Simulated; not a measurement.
# Na2WO4 (Fd-3m): V_Na, q = +1, part 2 of 2

Aim: the structure, spin and electronic states of V_Na in Na2WO4 (Fd-3m) with charge +1. The model is a cell of 56 host atoms with 1 Na taken out.

Plane-wave PAW DFT, PBEsol; relaxation and single points of a defect supercell at fixed charge in a uniform background.

So far: Set-up; Relaxation, PBEsol.

## (2) Relaxation, PBEsol (continued)

Level of this step: plane-wave PAW DFT, PBEsol; relaxation of all atoms of a defect supercell at fixed charge in a uniform background.

Relaxation path:

```tsv
step	energy less that of the first step (eV)	largest force component (eV/Å)
1	0.0000	4.4778
2	-1.3022	0.9367
3	-1.4585	0.1584
4	-1.4627	0.1171
5	-1.4701	0.0220
6	-1.4702	0.0074
```

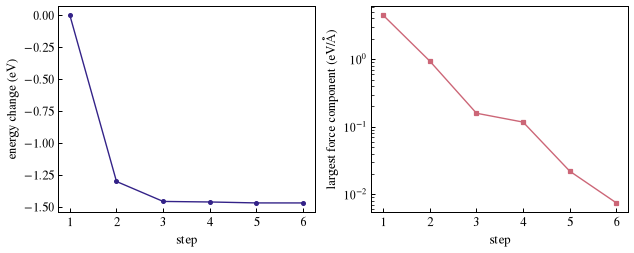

Energy and largest force along the relaxation.

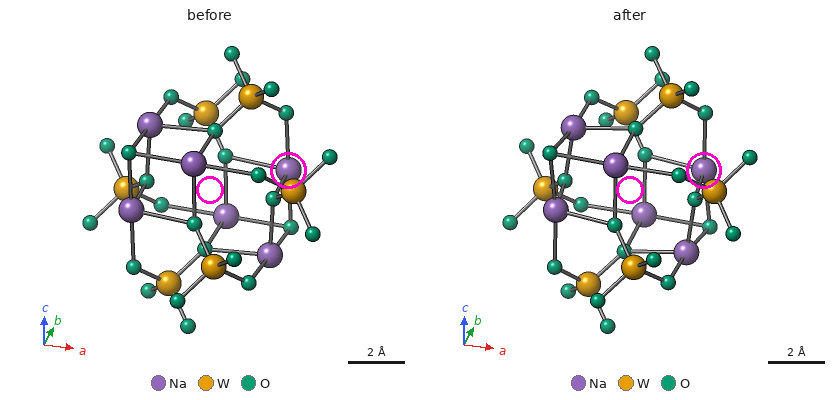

Before and after: the atoms that start within 5 Å of the centre. Na13, which moves most, is ringed if it is among them. A ring with no atom in it marks the empty centre.

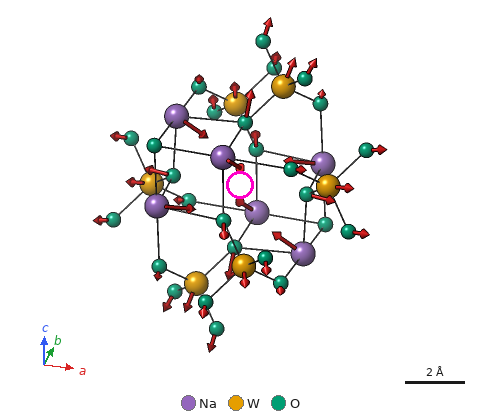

Displacements in the relaxation from the typed sites near the centre, exaggerated, the mean shift taken out; the longest in the cell stands for 0.15 Å. A ring marks the centre wherever it is empty.

The atoms that moved most (Å, from the sites as typed, ahead of the random displacement, the mean shift of all atoms taken out):

```tsv
atom	dx	dy	dz	length
Na13	-0.102	-0.102	0.049	0.153
Na14	0.101	0.100	-0.048	0.150
Na3	0.090	0.046	-0.086	0.133
Na7	0.046	0.089	-0.085	0.131
Na8	-0.045	-0.088	0.086	0.131
Na1	-0.089	-0.045	0.086	0.131
O54	0.016	0.015	0.124	0.126
O38	-0.016	-0.015	-0.123	0.125
```

The largest force component ends at 0.0074 eV/Å, within the tolerance of 0.02 eV/Å. The energy fell by 1.47 eV, counted from the randomly displaced start.

Neighbours of the ideal centre at the end:

```tsv
atom	distance (Å)
O27	2.496
O46	2.500
O28	2.501
O42	2.503
O54	2.510
O38	2.517
Na13	3.074
Na14	3.081
Na3	3.093
Na7	3.098
Na8	3.098
Na1	3.100
```

## (3) Single point on the relaxed structure

Defect states can disperse in a cell of this size, so the energy is taken again at a 2×2×2 shifted mesh, on the relaxed structure. This run also reports how far each state near the gap is spread, and the spin density at the nuclei.

The sampling is now a 2×2×2 shifted mesh.

qp1_M2.point/input.yaml

```yaml
crystal:
  checkpoint: "../qp1_M2.relax.run"
  host: checkpoint
total_charge: 1
basis:
  ecutwfc: 420
  xc_grid: 2
hamiltonian:
  xc: pbesol
kpoints:
  mp_grid: { grid: [2, 2, 2], shift: [0.5, 0.5, 0.5] }
magnetization:
  spin_polarized: true
  initial_magnetization: 2
  spin_locking: { lock_magnetization: hard }
scf:
  occupations: { method: fermi_dirac, width: 0.01 }
  max_iter: 80
output:
  forces: true
  eigenvalues: true
  charged_corrections:
    epsilon: 2.87
    static_epsilon: 6.09
    defect_position: [0.875, 0.375, 0.625]
  eigenstates: { localisation: true }
  populations: true
  efg: {}
checkpoint:
  read: "../qp1_M2.relax.run"
  write: "../qp1_M2.point.run"
  compress: false
  write_wavefunctions: false
  write_every: 100000
```

Run with:

```console
$ dft run input.yaml --threads 4 --pin off --max-ram 7536MiB --backend cpu --events-out ev --progress --plain --runs-dir out
```

Numbers of over 12 decimals in the logs are rounded to 6 here.

The log of the run:

```text
[...]
crystal.checkpoint: the structure is that of <dir>, a `relax` run, at its step 6: its result, under pbesol at a charge of 1 e; 55 atoms read, 0 with a starting moment; crystal.structure_sha256 for this input is
W: output.efg is read without spin–orbit coupling, which moves field gradients at and beside such atoms by some per cent and up to a factor of two; PAW files take it under magnetization.noncollinear and magnetization.spin_orbit
[...]
Crystal: 55 atoms, lattice volume = 755.835 Å³
Basis set: ecut = 420 eV, 14771 PW (Γ), exchange–correlation on 128×128×128 points (8 copies of the dense FFT grid, shifted against one another)
Bands: 275, of which v1, the nominal top of the filled ones, is band 219 counted from 1 (218 counted from 0)
Symmetry: 1 space group operations
[...]
k-points: 4 of 8 (time reversal used)
[...]
Stability of the state it starts from, as read at its close in the collinear treatment: not read negative (Ritz values of 1 − χ₀K, real part plus size of imaginary part, from 0.88 to 1.0, by its mixing steps under no symmetry); [...]
Starting moments: Σ|m| = 2 μB on 55 of 55 sites; this step starts from the density that it was given
[...]
iter 1 solved again at ethr=7.46e-6 eV; its pass at ethr=3.10e-3 eV (dr2=3.27e-2 eV) is discarded
[...]
SCF iter  21: F=-122176.342125 eV  HF=-122176.342125 eV  |F-HF|=1.46e-10  |Δ(HF+E_count)|=  1.75e-10  Δρ=2.93e-7 (↑2.93e-7 ↓2.23e-7)  dr2=1.10e-9  dr2_m=1.93e-10  M=2.000 μB ∫|m|=2.386 μB  ethr=1.51e-12  ⟨swp⟩=1.6  Hψ=2753  notcnv=0
SCF 1 converged in 21 iterations: F = -122176.342125 eV  dr2 = 1.10e-9
[...]
SCF converged after 21 iterations
[...]
Magnetization: 2.0000 μB (220.0000 up, 218.0000 down)
Absolute magnetization: 2.3861 μB (∫|ρ↑−ρ↓|, with the PAW one-centre terms)
[...]
Per-site moments (μB) at R_I (Å): [(0.000119538, 0.960770), (0.000129907, 0.981858), (0.000117806, 0.960616), [... 52 left out ...]
Free energy (F): -122176.342125 eV
[...]
Internal energy: -122176.328101 eV  (E = F + TS)
E sigma→0 (E₀):  -122176.335113 eV
Entropy (-TS):   -0.014024 eV (-0.255 meV/atom)
Fermi energy:    4.054609 (↑ 6.645540, ↓ 4.054608) eV
[...]
--- Forces (eV/Å), atoms counted from 1 ---
  atom   1  Na    -0.00500928    -0.00261962     0.00308621
  atom   2  Na     0.00058793     0.01203566    -0.00141458
  atom   3  Na     0.00316087     0.00032090    -0.00265667
  [... 3 atoms left out ...]
  atom   7  Na     0.00139207     0.00489567    -0.00376763
  [... 5 atoms left out ...]
  atom  13  Na    -0.00051528    -0.00102597    -0.01119282
  atom  14  Na     0.00281707     0.00367034     0.01077165
  [... 12 atoms left out ...]
  atom  27  O      0.00074921     0.04925547     0.03866596
  atom  28  O      0.04850355     0.00108463     0.03850785
  [... 9 atoms left out ...]
  atom  38  O     -0.02573851    -0.02588114    -0.03333800
  [... 3 atoms left out ...]
  atom  42  O      0.00401380    -0.05452394    -0.04362775
  [... 3 atoms left out ...]
  atom  46  O     -0.05273492     0.00305739    -0.04312057
  [... 7 atoms left out ...]
  atom  54  O      0.01741521     0.01762872     0.02469956
  [... 1 atom left out ...]
  max |Σ_I F_I| component: 2.36e-5 eV/Å
--- PAW observables at the nuclei: V_zz in 10²¹ V/m², potentials from the cell's mean, atoms counted from 1 ---
  [... 4 lines on atoms farther from the defect left out ...]
  atom   3  Na V_zz =    +0.969880   η = 0.2407   by run symmetry: allowed
            electrostatic potential = -979.702585 V   contact ρ = 5875.942343 e/Å³   contact ρ_s (e/Å³): all electrons -0.015320, valence -0.014458
  [... 6 lines on atoms farther from the defect left out ...]
  atom   7  Na V_zz =    +0.970682   η = 0.2395   by run symmetry: allowed
[...]
atom  13  Na V_zz =    +0.933442   η = 0.1885   by run symmetry: allowed
[...]
atom  14  Na V_zz =    +0.934034   η = 0.1875   by run symmetry: allowed
[...]
atom  27  O  V_zz =    +2.004636   η = 0.9396   by run symmetry: allowed
[...]
atom  28  O  V_zz =    +2.013465   η = 0.9368   by run symmetry: allowed
[...]
atom  38  O  V_zz =    +1.835491   η = 0.9754   by run symmetry: allowed
[...]
atom  42  O  V_zz =    +2.045830   η = 0.9290   by run symmetry: allowed
[...]
atom  46  O  V_zz =    +2.037574   η = 0.9310   by run symmetry: allowed
[...]
atom  54  O  V_zz =    +1.786307   η = 0.9880   by run symmetry: allowed
[...]
--- Charged-cell corrections in eV (Makov–Payne, q = +1.000 e, ε = 2.870 of the electrons, 6.090 with the ions) ---
[...]
E_corr1          = +0.781392  (monopole, q²α_M/2εL)
  F Makov-Payne    = n/a  (the rows are of the electrons' constant alone; dft place-levels tells what screens the charge)
[...]
--- Band table (eV; the first three rows and the last of 8) ---
[...]
[... further k-points left out ...]
--- Löwdin populations: 55 sites ---
  site symbol       q [e]    m [muB]
     0     Na      8.2558    -0.0017
     1     Na      8.2583    -0.0012
     2     Na      8.2558    -0.0017
  [... 3 atoms left out ...]
     6     Na      8.2558    -0.0017
  [... 5 atoms left out ...]
    12     Na      8.2551    -0.0016
    13     Na      8.2552    -0.0016
  [... 12 atoms left out ...]
    26      O      6.6307     0.1271
    27      O      6.6305     0.1275
  [... 9 atoms left out ...]
    37      O      6.6317     0.1242
  [... 3 atoms left out ...]
    41      O      6.6304     0.1289
  [... 3 atoms left out ...]
    45      O      6.6304     0.1286
  [... 7 atoms left out ...]
    53      O      6.6320     0.1220
  [... 1 atom left out ...]
  spilling = 0.004504 (of n_electrons = 438.000000)
```

Wall time 3.8 min (4 threads of Arm Neoverse V1, shared host); peak memory 4.2 GiB; 14 min of CPU time.

The column dr2 measures how far the density is from self-consistency, as an energy; F and HF (Harris–Foulkes) agree once it is small.

Under PBEsol at a 2×2×2 shifted mesh the largest force component on this structure is 0.10 eV/Å.

From eigenstates.tsv, first k-point; energies on the run's zero. The participation number counts the atoms that a state is spread over, of 55; bands count from 0.

```tsv
spin	band	energy (eV)	occupation	participation	largest share on	share
down	212	3.950	1.00	20.8	O33	0.11
down	213	3.965	1.00	23.8	O53	0.07
down	214	3.989	1.00	20.3	O50	0.12
down	215	4.014	0.98	24.9	O28	0.07
down	216	4.025	0.95	14.4	O54	0.15
down	217	4.038	0.83	28.4	O38	0.06
down	218	4.072	0.15	21.9	O38	0.11
down	219	4.088	0.03	21.5	O42	0.07
down	220	9.365	0.00	18.9	W18	0.12
down	221	9.370	0.00	22.9	W20	0.08
down	222	9.386	0.00	23.1	W23	0.08
up	214	3.869	1.00	23.2	O53	0.09
up	215	3.870	1.00	27.3	O35	0.06
up	216	3.881	1.00	25.5	O25	0.07
up	217	3.912	1.00	27.3	O33	0.07
up	218	3.926	1.00	24.0	O50	0.09
up	219	3.952	1.00	28.6	O37	0.05
up	220	9.343	0.00	22.8	W23	0.08
up	221	9.346	0.00	19.2	W18	0.11
up	222	9.356	0.00	22.8	W23	0.08
up	223	9.369	0.00	20.8	W17	0.10
up	224	9.373	0.00	21.2	W22	0.10
```

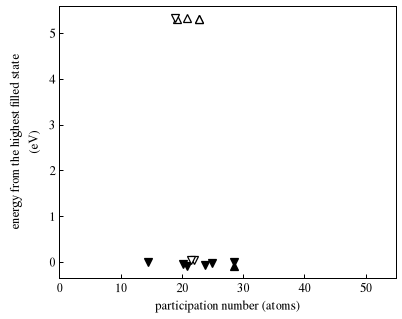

States next to the filling edge at the first k-point: energy against spread. Filled marks are occupied, open marks empty; triangles up and down are the spins.

Valence electrons by atom (Löwdin), nearest atoms first, with the excess over far atoms of the same element, which can also hold differences between inequivalent host sites (the log counts sites from 0):

```tsv
atom	distance from the centre (Å)	electrons	excess
O27	2.50	6.631	-0.078
O46	2.50	6.630	-0.078
O28	2.50	6.631	-0.078
O42	2.50	6.630	-0.078
O54	2.51	6.632	-0.076
O38	2.52	6.632	-0.076
Na13	3.07	8.255	-0.005
Na14	3.08	8.255	-0.005
```

The largest moments in the atoms' spheres: O42 0.10, O46 0.10, O28 0.10, O27 0.10, O38 0.10, O54 0.09 μB.

Contact couplings A = (2/3) μ0 ge μB gN μN ρs / (2S h), for each element's most abundant magnetic isotope:

```tsv
atom	isotope	distance from the centre (Å)	contact spin density (e/Å³)	A (MHz)
W20	183W	3.87	-0.500	-7.0
W23	183W	3.87	-0.500	-7.0
W16	183W	3.87	-0.499	-7.0
W19	183W	3.86	-0.498	-7.0
W18	183W	3.87	-0.480	-6.7
W21	183W	3.86	-0.478	-6.7
W17	183W	5.92	-0.362	-5.1
W22	183W	5.92	-0.362	-5.1
Na1	23Na	3.10	-0.0154	-1.3
Na8	23Na	3.10	-0.0154	-1.3
```

From the caveats of place-levels on the PBEsol run of this state at a 2×2×2 shifted mesh, each cut to its opening words:

- charge +1 (2 μB): it parts from the run at its places by a charge that spreads by about 3.7 Å along one vector (1.6 Å or more is wide), by its potential at epsilon 2.87, taken [...]
- charge +1 (2 μB): a band-filling correction moves a carrier to the host's band edge, which changes its energy by -0.236 eV

## (4) What came out

```
charge                                                                 : +1
total moment                                                           : 2.00 μB, locked in the input
energy gained in the first finished relaxation of this state as set up : 1.47 eV, from the randomly displaced start
largest displacement from the ideal sites                              : 0.15 Å
atoms nearest to the centre                                            : O 2.50, O 2.50, O 2.50, O 2.50, O 2.51, O 2.52 Å
states at the filling edge                                             : filled in part
largest moment in an atom's sphere                                     : 0.10 μB on O42; 5 others come within a tenth of that
```

In words: At charge +1 the cell relaxes by 1.47 eV from its start (a figure that depends in part on that start) in its first finished relaxation; after the last one (PBEsol) atoms stand up to 0.15 Å from the ideal sites. place-levels (PBEsol) holds charge +1 at 2 μB (lowest) and 0 μB (0.03 eV over the lowest), and puts (+1/0) at 0.00 eV (with band filling) above the valence top, with a gap of 4.98 eV. The energy fell by 1.470 eV from the randomly displaced start; against the sites as typed, Na13 ends farthest off, by 0.15 Å, once the mean shift is taken out. Against a neutral run at the same places, place-levels reads the difference in charge as wide (3.75 Å where it is widest against the cell, wide from 1.58 Å); the carrier so read can be that of either run. Under PBEsol at a 2×2×2 shifted mesh, some levels at the filling edge are filled in part, under a smearing of 0.01 eV. Under PBEsol at a 2×2×2 shifted mesh, the place-levels run that reads this state adds a band-filling term of -0.24 eV, which it does where it finds carriers beyond a band edge of the host. Under PBEsol the spin or a carrier reads as spread out; as far as it is, those hyperfine couplings shrink as the cell grows and aren't those of a centre alone. What this leaves open: PBEsol makes the gap too small and tends to spread out bound carriers; spin–orbit coupling, which can matter with heavy atoms, is left out.

[Logs are printed without paths, hosts, clocks, repeated set-up lines and the standing remarks that a program may print on its own settings, such as how far it seeks lower states.]

[Hosts, paths, dates, database ids (printed as entryN), source tags and the programs' standing remarks are cut or masked in the printed files.]

[A defect's name tells the site on which it was built; relaxed atoms can leave that site.]

[For some hosts the program warned that the k-mesh of the response run may be too coarse for force constants and the static dielectric constant; such warnings are not shown here.]
